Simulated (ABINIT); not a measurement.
# Quasiparticle gap of YOF (P4/nmm) in ABINIT, part 2 of 3

Aim: the G0W0 gap of YOF (P4/nmm) on LDA, step by step.

ABINIT 10.8.3; LDA and many-body steps on it, plane waves. Known limits of the many-body steps: not at the basis limit; no spin-orbit coupling; coarse k mesh.

So far. Step 2 (Ground state): The gap is indirect, with the least direct gap 0.22 eV higher.

### 3. Bands along the symmetry lines

Level of this step: DFT, LDA, plane waves, norm-conserving pseudopotentials (ABINIT).

The cheap functional maps the bands first; the places of the edges decide which points the dearer methods must see.

run.abi reads:

```
acell 3*1.0 Angstrom
rprim 
  3.832268950000 0.000000000000 0.000000000000
  0.000000000000 3.832268950000 0.000000000000
  0.000000000000 0.000000000000 5.446658780000
ntypat 3
znucl 39 8 9
natom 6
typat 1 1 2 2 3 3
xred 
  0.500000000000 0.000000000000 0.711475520000
  0.000000000000 0.500000000000 0.288524480000
  0.000000000000 0.000000000000 0.500000000000
  0.500000000000 0.500000000000 0.500000000000
  0.500000000000 0.500000000000 0.000000000000
  0.000000000000 0.000000000000 0.000000000000
pp_dirpath "pseudos"
pseudos "Y.upf, O.upf, F.upf"
ecut 36
iscf -2
irdden 1
kptopt 0
nkpt 75
kpt 
  0.00000000 0.00000000 0.00000000
  0.00000000 0.06250000 0.00000000
  0.00000000 0.12500000 0.00000000
  0.00000000 0.18750000 0.00000000
  0.00000000 0.25000000 0.00000000
  0.00000000 0.31250000 0.00000000
  0.00000000 0.37500000 0.00000000
  0.00000000 0.43750000 0.00000000
  0.00000000 0.50000000 0.00000000
  0.06250000 0.50000000 0.00000000
  0.12500000 0.50000000 0.00000000
  0.18750000 0.50000000 0.00000000
  0.25000000 0.50000000 0.00000000
  0.31250000 0.50000000 0.00000000
  0.37500000 0.50000000 0.00000000
  0.43750000 0.50000000 0.00000000
  0.50000000 0.50000000 0.00000000
  0.43750000 0.43750000 0.00000000
  0.37500000 0.37500000 0.00000000
  0.31250000 0.31250000 0.00000000
  0.25000000 0.25000000 0.00000000
  0.18750000 0.18750000 0.00000000
  0.12500000 0.12500000 0.00000000
  0.06250000 0.06250000 0.00000000
  0.00000000 0.00000000 0.00000000
  0.00000000 0.00000000 0.06250000
  0.00000000 0.00000000 0.12500000
  0.00000000 0.00000000 0.18750000
  0.00000000 0.00000000 0.25000000
  0.00000000 0.00000000 0.31250000
  0.00000000 0.00000000 0.37500000
  0.00000000 0.00000000 0.43750000
  0.00000000 0.00000000 0.50000000
  0.00000000 0.06250000 0.50000000
  0.00000000 0.12500000 0.50000000
  0.00000000 0.18750000 0.50000000
  0.00000000 0.25000000 0.50000000
  0.00000000 0.31250000 0.50000000
  0.00000000 0.37500000 0.50000000
  0.00000000 0.43750000 0.50000000
  0.00000000 0.50000000 0.50000000
  0.06250000 0.50000000 0.50000000
  0.12500000 0.50000000 0.50000000
  0.18750000 0.50000000 0.50000000
  0.25000000 0.50000000 0.50000000
  0.31250000 0.50000000 0.50000000
  0.37500000 0.50000000 0.50000000
  0.43750000 0.50000000 0.50000000
  0.50000000 0.50000000 0.50000000
  0.43750000 0.43750000 0.50000000
  0.37500000 0.37500000 0.50000000
  0.31250000 0.31250000 0.50000000
  0.25000000 0.25000000 0.50000000
  0.18750000 0.18750000 0.50000000
  0.12500000 0.12500000 0.50000000
  0.06250000 0.06250000 0.50000000
  0.00000000 0.00000000 0.50000000
  0.00000000 0.50000000 0.00000000
  0.00000000 0.50000000 0.06250000
  0.00000000 0.50000000 0.12500000
  0.00000000 0.50000000 0.18750000
  0.00000000 0.50000000 0.25000000
  0.00000000 0.50000000 0.31250000
  0.00000000 0.50000000 0.37500000
  0.00000000 0.50000000 0.43750000
  0.00000000 0.50000000 0.50000000
  0.50000000 0.50000000 0.00000000
  0.50000000 0.50000000 0.06250000
  0.50000000 0.50000000 0.12500000
  0.50000000 0.50000000 0.18750000
  0.50000000 0.50000000 0.25000000
  0.50000000 0.50000000 0.31250000
  0.50000000 0.50000000 0.37500000
  0.50000000 0.50000000 0.43750000
  0.50000000 0.50000000 0.50000000
istwfk *1
nband 31
nbdbuf 2
tolwfr 1e-08
nstep 40
prtwf 0
prtvol 0
indata_prefix "in"
outdata_prefix "out"
tmpdata_prefix "tmp"
```

The run is started by

```console
$ OMP_NUM_THREADS=1 mpirun -n 4 abinit run.abi > log
```

Numbers of over 12 decimals in the logs are rounded to 6 here.

Log:

```text
.Version 10.8.3 of ABINIT. v10.8.2 released Aug 2026.

 Symmetries : space group P4/n m m (#129); Bravais tP (primitive tetrag.)
[... echo of the input left out ...]
== DATASET  1 ==================================================================
-   mpi_nproc: 4, omp_nthreads: 1 (-1 if OMP is not activated)

--- !DatasetInfo
iteration_state: {dtset: 1, }
dimensions: {natom: 6, nkpt: 75, mband: 31, nsppol: 1, nspinor: 1, nspden: 1, mpw: 5612, }
cutoff_energies: {ecut:  36.0, pawecutdg:  -1.0, }
electrons: {nelect:   4.80000000E+01, charge:   0.00000000E+00, occopt:   1.00000000E+00, tsmear:   1.00000000E-02, }

 Real(R)+Recip(G) space primitive vectors, cartesian coordinates (Bohr,Bohr^-1):
 R(1)=  7.2419388  0.0000000  0.0000000  G(1)=  0.1380846  0.0000000  0.0000000
 R(2)=  0.0000000  7.2419388  0.0000000  G(2)=  0.0000000  0.1380846  0.0000000
 R(3)=  0.0000000  0.0000000 10.2926934  G(3)=  0.0000000  0.0000000  0.0971563
 Unit cell volume ucvol=  5.3980727E+02 bohr^3
 Angles (23,13,12)=  9.00000000E+01  9.00000000E+01  9.00000000E+01 degrees

 getcut: wavevector=  0.0000  0.0000  0.0000  ngfft=  40  40  60
         ecut(hartree)=     36.000   => boxcut(ratio)=   2.04498

--- Pseudopotential description ------------------------------------------------
- Y Generated using ONCVPSP code by D. R. Hamann
- 39.00000  11.00000  180309                  znucl, zion, pspdat
12 -1012 2 -1 1724                            pspcod,pspxc,lmax,lloc,mmax
     nproj     2     2     2
  pspatm : epsatm=   18.49213021
         --- l  ekb(1:nproj) -->
             0   10.120424    0.869710
             1    5.584292    0.424948
             2    1.196176    0.310479
 pspatm: atomic psp has been read  and splines computed

- O Generated using ONCVPSP code by D. R. Hamann
-  8.00000   6.00000  201201                  znucl, zion, pspdat
12 -1012 2 -1 926                             pspcod,pspxc,lmax,lloc,mmax
     nproj     2     2     1
  pspatm : epsatm=    6.27558587
         --- l  ekb(1:nproj) -->
[...]
2   -1.033686
 pspatm: atomic psp has been read  and splines computed

- F Generated using ONCVPSP code by D. R. Hamann
-  9.00000   7.00000  201202                  znucl, zion, pspdat
12 -1012 2 -1 824                             pspcod,pspxc,lmax,lloc,mmax
     nproj     2     2     1
  pspatm : epsatm=    4.94580260
         --- l  ekb(1:nproj) -->
[...]
2   -2.364936
 pspatm: atomic psp has been read  and splines computed

--------------------------------------------------------------------------------

================================================================================
 prteigrs : about to open file out_EIG
 Non-SCF case, kpt    1 (  0.00000  0.00000  0.00000), residuals and eigenvalues=
  3.72E-09  7.97E-09  5.21E-09  5.54E-09  4.29E-09  2.23E-09  9.83E-09  5.64E-09
[...]
8.4016E-02  8.4016E-02  1.5796E-01  1.5796E-01  1.7382E-01  1.7382E-01
  3.8693E-01  3.8693E-01  4.3375E-01  4.3375E-01  4.4005E-01  4.4005E-01
  4.7526E-01

--- !ResultsGS
iteration_state: {dtset: 1, }
comment   : Summary of ground state results
lattice_vectors:
- [  7.2419388,   0.0000000,   0.0000000, ]
- [  0.0000000,   7.2419388,   0.0000000, ]
- [  0.0000000,   0.0000000,  10.2926934, ]
lattice_lengths: [   7.24194,    7.24194,   10.29269, ]
lattice_angles: [ 90.000,  90.000,  90.000, ] # degrees, (23, 13, 12)
lattice_volume:   5.3980727E+02
convergence: {deltae:  0.000E+00, res2:  0.000E+00, residm:  9.993E-09, diffor:  0.000E+00, }
etotal    :  -1.64432052E+02
entropy   :   0.00000000E+00
fermie    :   1.85536880E-01
cartesian_stress_tensor: null
pressure_GPa: null
xred      :
- [  5.0000E-01,   0.0000E+00,   7.1148E-01,  Y]
- [  0.0000E+00,   5.0000E-01,   2.8852E-01,  Y]
- [  0.0000E+00,   0.0000E+00,   5.0000E-01,  O]
- [  5.0000E-01,   5.0000E-01,   5.0000E-01,  O]
- [  5.0000E-01,   5.0000E-01,   0.0000E+00,  F]
- [  0.0000E+00,   0.0000E+00,   0.0000E+00,  F]
cartesian_forces: null
force_length_stats: {min: null, max: null, mean: null, }

 Integrated electronic density in atomic spheres:
 ------------------------------------------------
 Atom  Sphere_radius  Integrated_density
[...]
================================================================================

 ----iterations are completed or convergence reached----

 Mean square residual over all n,k,spin=   52.518E-10; max=  99.933E-10
 reduced coordinates (array xred) for    6 atoms
[...]
0.500000000000      0.500000000000      0.000000000000
       0.000000000000      0.000000000000      0.000000000000

 cartesian coordinates (angstrom) at end:
    1      1.916134     0.000000     3.875164
    2      0.000000     1.916134     1.571494
    3      0.000000     0.000000     2.723329
    4      1.916134     1.916134     2.723329
    5      1.916134     1.916134     0.000000
    6      0.000000     0.000000     0.000000
 length scales=  1.889726125908  1.889726125908  1.889726125908 bohr
              =  1.000000000000  1.000000000000  1.000000000000 angstroms
 prteigrs : about to open file out_EIG
 Eigenvalues (hartree) for nkpt=  75  k points:
 kpt#   1, nband= 31, wtk=  1.00000, kpt=  0.0000  0.0000  0.0000 (reduced coord)
[...]
kpt#   2, nband= 31, wtk=  1.00000, kpt=  0.0000  0.0625  0.0000 (reduced coord)
[...]
kpt#   3, nband= 31, wtk=  1.00000, kpt=  0.0000  0.1250  0.0000 (reduced coord)
[...]
kpt#  74, nband= 31, wtk=  1.00000, kpt=  0.5000  0.5000  0.4375 (reduced coord)
[...]
0.38618    0.38618    0.43360    0.43360    0.44092    0.44092    0.47586
 kpt#  75, nband= 31, wtk=  1.00000, kpt=  0.5000  0.5000  0.5000 (reduced coord)
[...]
-0.52306   -0.52306   -0.33575   -0.33575    0.00123    0.00123    0.04351    0.04351
   0.07843    0.07843    0.08402    0.08402    0.15796    0.15796    0.17382    0.17382
   0.38693    0.38693    0.43375    0.43375    0.44005    0.44005    0.47526

== END DATASET(S) ==============================================================
================================================================================

 -outvars: echo values of variables after computation  --------
            nband          31
             nkpt          75
          spgroup         129
 [... the other variables as echoed above ...]

 Calculation completed.
```

Wall time 66 s (4 MPI ranks of Arm Neoverse V2, shared host); peak memory 0.47 GiB; 4.4 min of CPU time.

Numbers from this step:

```yaml
gap: 4.823 eV
k_of_the_valence_top: 0.25, 0.25, 0.5
k_of_the_conduction_bottom: 0, 0, 0
least_direct_gap: 5.073 eV
```

The gap is 4.823 eV, −0.033 eV from the run before at this level.

Electronic bands along the path, in eV, zero at the top of the highest filled band:

```
    point  band 21  band 22  band 23  band 24  band 25  band 26  band 27  band 28
        Γ    -1.55    -0.99    -0.25    -0.25     4.82     5.53     5.64     6.08
        X    -1.70    -1.70    -0.70    -0.70     5.42     5.42     6.56     6.56
        M    -0.60    -0.60    -0.32    -0.32     5.03     5.03     6.63     6.63
        Γ    -1.55    -0.99    -0.25    -0.25     4.82     5.53     5.64     6.08
        Z    -2.22    -2.01    -0.13    -0.13     5.54     5.91     6.04     6.90
        R    -1.58    -1.58    -1.02    -1.02     6.27     6.27     6.44     6.44
        A    -0.78    -0.78    -0.35    -0.35     5.45     5.45     6.72     6.72
        Z    -2.22    -2.01    -0.13    -0.13     5.54     5.91     6.04     6.90
jump to X    -1.70    -1.70    -0.70    -0.70     5.42     5.42     6.56     6.56
        R    -1.58    -1.58    -1.02    -1.02     6.27     6.27     6.44     6.44
jump to M    -0.60    -0.60    -0.32    -0.32     5.03     5.03     6.63     6.63
        A    -0.78    -0.78    -0.35    -0.35     5.45     5.45     6.72     6.72
```

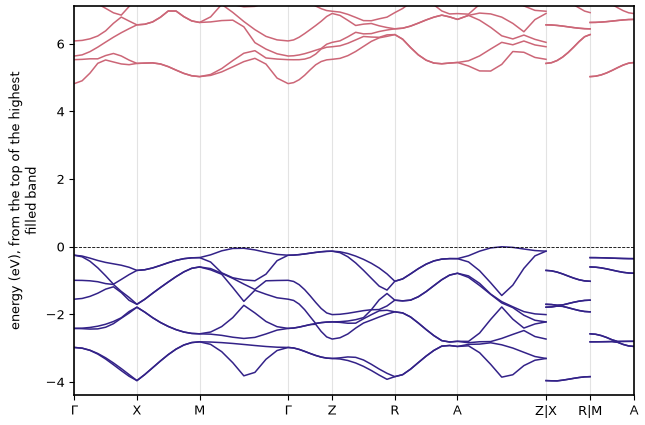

Electronic bands along the path; lines of filled and empty bands in two colours.

### 4. Empty states on the mesh, 4×4×2 mesh, 106 bands

The sums over transitions need many empty states on a uniform mesh; this step solves for them.

run.abi reads:

```
acell 3*1.0 Angstrom
rprim 
  3.832268950000 0.000000000000 0.000000000000
  0.000000000000 3.832268950000 0.000000000000
  0.000000000000 0.000000000000 5.446658780000
ntypat 3
znucl 39 8 9
natom 6
typat 1 1 2 2 3 3
xred 
  0.500000000000 0.000000000000 0.711475520000
  0.000000000000 0.500000000000 0.288524480000
  0.000000000000 0.000000000000 0.500000000000
  0.500000000000 0.500000000000 0.500000000000
  0.500000000000 0.500000000000 0.000000000000
  0.000000000000 0.000000000000 0.000000000000
pp_dirpath "pseudos"
pseudos "Y.upf, O.upf, F.upf"
ecut 36
ngkpt 4 4 2
nshiftk 1
shiftk 0 0 0
kptopt 1
chksymbreak 0
iscf -2
irdden 1
istwfk *1
nband 106
nbdbuf 8
tolwfr 1e-09
nstep 60
prtvol 0
indata_prefix "in"
outdata_prefix "out"
tmpdata_prefix "tmp"
```

Log:

```text
.Version 10.8.3 of ABINIT. v10.8.2 released Aug 2026.

 Symmetries : space group P4/n m m (#129); Bravais tP (primitive tetrag.)
[... echo of the input left out ...]
== DATASET  1 ==================================================================
-   mpi_nproc: 4, omp_nthreads: 1 (-1 if OMP is not activated)

--- !DatasetInfo
iteration_state: {dtset: 1, }
dimensions: {natom: 6, nkpt: 12, mband: 106, nsppol: 1, nspinor: 1, nspden: 1, mpw: 5612, }
cutoff_energies: {ecut:  36.0, pawecutdg:  -1.0, }
electrons: {nelect:   4.80000000E+01, charge:   0.00000000E+00, occopt:   1.00000000E+00, tsmear:   1.00000000E-02, }

 Real(R)+Recip(G) space primitive vectors, cartesian coordinates (Bohr,Bohr^-1):
 R(1)=  7.2419388  0.0000000  0.0000000  G(1)=  0.1380846  0.0000000  0.0000000
 R(2)=  0.0000000  7.2419388  0.0000000  G(2)=  0.0000000  0.1380846  0.0000000
 R(3)=  0.0000000  0.0000000 10.2926934  G(3)=  0.0000000  0.0000000  0.0971563
 Unit cell volume ucvol=  5.3980727E+02 bohr^3
 Angles (23,13,12)=  9.00000000E+01  9.00000000E+01  9.00000000E+01 degrees

 getcut: wavevector=  0.0000  0.0000  0.0000  ngfft=  40  40  60
         ecut(hartree)=     36.000   => boxcut(ratio)=   2.04498

--- Pseudopotential description ------------------------------------------------
- Y Generated using ONCVPSP code by D. R. Hamann
- 39.00000  11.00000  180309                  znucl, zion, pspdat
12 -1012 2 -1 1724                            pspcod,pspxc,lmax,lloc,mmax
     nproj     2     2     2
  pspatm : epsatm=   18.49213021
         --- l  ekb(1:nproj) -->
             0   10.120424    0.869710
             1    5.584292    0.424948
             2    1.196176    0.310479
 pspatm: atomic psp has been read  and splines computed

- O Generated using ONCVPSP code by D. R. Hamann
-  8.00000   6.00000  201201                  znucl, zion, pspdat
12 -1012 2 -1 926                             pspcod,pspxc,lmax,lloc,mmax
     nproj     2     2     1
  pspatm : epsatm=    6.27558587
         --- l  ekb(1:nproj) -->
[...]
2   -1.033686
 pspatm: atomic psp has been read  and splines computed

- F Generated using ONCVPSP code by D. R. Hamann
-  9.00000   7.00000  201202                  znucl, zion, pspdat
12 -1012 2 -1 824                             pspcod,pspxc,lmax,lloc,mmax
     nproj     2     2     1
  pspatm : epsatm=    4.94580260
         --- l  ekb(1:nproj) -->
[...]
2   -2.364936
 pspatm: atomic psp has been read  and splines computed

--------------------------------------------------------------------------------

================================================================================
 prteigrs : about to open file out_EIG
 Non-SCF case, kpt    1 (  0.00000  0.00000  0.00000), residuals and eigenvalues=
  3.05E-10  2.60E-10  1.00E-10  1.02E-10  1.88E-10  1.65E-10  4.48E-10  2.32E-10
  1.84E-10  2.70E-10  1.49E-10  2.31E-10  1.83E-10  1.74E-10  2.83E-10  3.34E-10
  1.73E-10  1.66E-10  1.88E-10  2.44E-10  2.10E-10  2.41E-10  1.93E-10  2.66E-10
[...]
1.11E-05  4.20E-05
 -1.2731E+00 -1.2699E+00 -6.4094E-01 -6.0299E-01 -5.5012E-01 -5.4310E-01
 -5.4310E-01 -5.3561E-01 -5.3384E-01 -5.3384E-01 -3.6601E-01 -3.5683E-01
  3.7231E-04  9.4944E-03  9.4944E-03  2.0351E-02  7.7363E-02  7.7363E-02
[...]
1.8390E+00  1.8390E+00  1.8854E+00  1.9034E+00  1.9034E+00  1.9140E+00
  1.9140E+00  1.9211E+00  1.9247E+00  1.9408E+00  1.9558E+00  1.9558E+00
  1.9586E+00  1.9586E+00  1.9825E+00  2.0161E+00
 prteigrs : prtvol=0 or 1, do not print more k-points.

--- !ResultsGS
iteration_state: {dtset: 1, }
comment   : Summary of ground state results
lattice_vectors:
- [  7.2419388,   0.0000000,   0.0000000, ]
- [  0.0000000,   7.2419388,   0.0000000, ]
- [  0.0000000,   0.0000000,  10.2926934, ]
lattice_lengths: [   7.24194,    7.24194,   10.29269, ]
lattice_angles: [ 90.000,  90.000,  90.000, ] # degrees, (23, 13, 12)
lattice_volume:   5.3980727E+02
convergence: {deltae:  0.000E+00, res2:  0.000E+00, residm:  9.973E-10, diffor:  0.000E+00, }
etotal    :  -1.64432052E+02
entropy   :   0.00000000E+00
fermie    :   1.85536880E-01
cartesian_stress_tensor: null
pressure_GPa: null
xred      :
- [  5.0000E-01,   0.0000E+00,   7.1148E-01,  Y]
- [  0.0000E+00,   5.0000E-01,   2.8852E-01,  Y]
- [  0.0000E+00,   0.0000E+00,   5.0000E-01,  O]
- [  5.0000E-01,   5.0000E-01,   5.0000E-01,  O]
- [  5.0000E-01,   5.0000E-01,   0.0000E+00,  F]
- [  0.0000E+00,   0.0000E+00,   0.0000E+00,  F]
cartesian_forces: null
force_length_stats: {min: null, max: null, mean: null, }

 Integrated electronic density in atomic spheres:
 ------------------------------------------------
 Atom  Sphere_radius  Integrated_density
[...]
================================================================================

 ----iterations are completed or convergence reached----

 Mean square residual over all n,k,spin=   35.983E-11; max=  99.729E-11
 reduced coordinates (array xred) for    6 atoms
[...]
0.500000000000      0.500000000000      0.000000000000
       0.000000000000      0.000000000000      0.000000000000

 cartesian coordinates (angstrom) at end:
    1      1.916134     0.000000     3.875164
    2      0.000000     1.916134     1.571494
    3      0.000000     0.000000     2.723329
    4      1.916134     1.916134     2.723329
    5      1.916134     1.916134     0.000000
    6      0.000000     0.000000     0.000000
 length scales=  1.889726125908  1.889726125908  1.889726125908 bohr
              =  1.000000000000  1.000000000000  1.000000000000 angstroms
 prteigrs : about to open file out_EIG
 Eigenvalues (hartree) for nkpt=  12  k points:
 kpt#   1, nband=106, wtk=  0.03125, kpt=  0.0000  0.0000  0.0000 (reduced coord)
[...]
1.79424    1.82936    1.83896    1.83896    1.88543    1.90345    1.90345    1.91399
   1.91399    1.92110    1.92468    1.94083    1.95584    1.95584    1.95860    1.95860
   1.98251    2.01609
 prteigrs : prtvol=0 or 1, do not print more k-points.

== END DATASET(S) ==============================================================
================================================================================

 -outvars: echo values of variables after computation  --------
            nband         106
             nkpt          12
          spgroup         129
 [... the other variables as echoed above ...]

 Calculation completed.
```

The job ended after 44 s (4 MPI ranks; peak memory 0.4 GiB).

Numbers from this step:

```yaml
gap: 4.823 eV
k_of_the_valence_top: 0.25, 0.25, 0.5
k_of_the_conduction_bottom: 0, 0, 0
least_direct_gap: 5.073 eV
k_points_computed: 12
lowest_point_of_the_top_converged_band_above_the_valence_top: 47.07 eV
```

On this mesh the gap is 4.823 eV.

[end of part 2 of 3]

[Paths, hosts, dates, memory and timing lines, banners, echoed tables and standing remarks are left out of the program output.]

[Logs are printed without paths, hosts, clocks, repeated set-up lines and the standing remarks that a program may print on its own settings, such as how far it seeks lower states.]

[Runs of the session that timed out or met a known fault of the program may be left out.]

[Hosts, paths, dates, database ids (printed as entryN), source tags and the programs' standing remarks are cut or masked in the printed files.]

[G0W0 gaps are taken among the corrected bands and points alone; a level outside them can change the order at an edge.]

[Where the unnamed code stands beside ABINIT at settings called matched, ABINIT's density can come from a denser mesh and the files from another edition; pairs whose starting gaps differed by over 0.03 eV were left out, so agreement reads better than it is.]
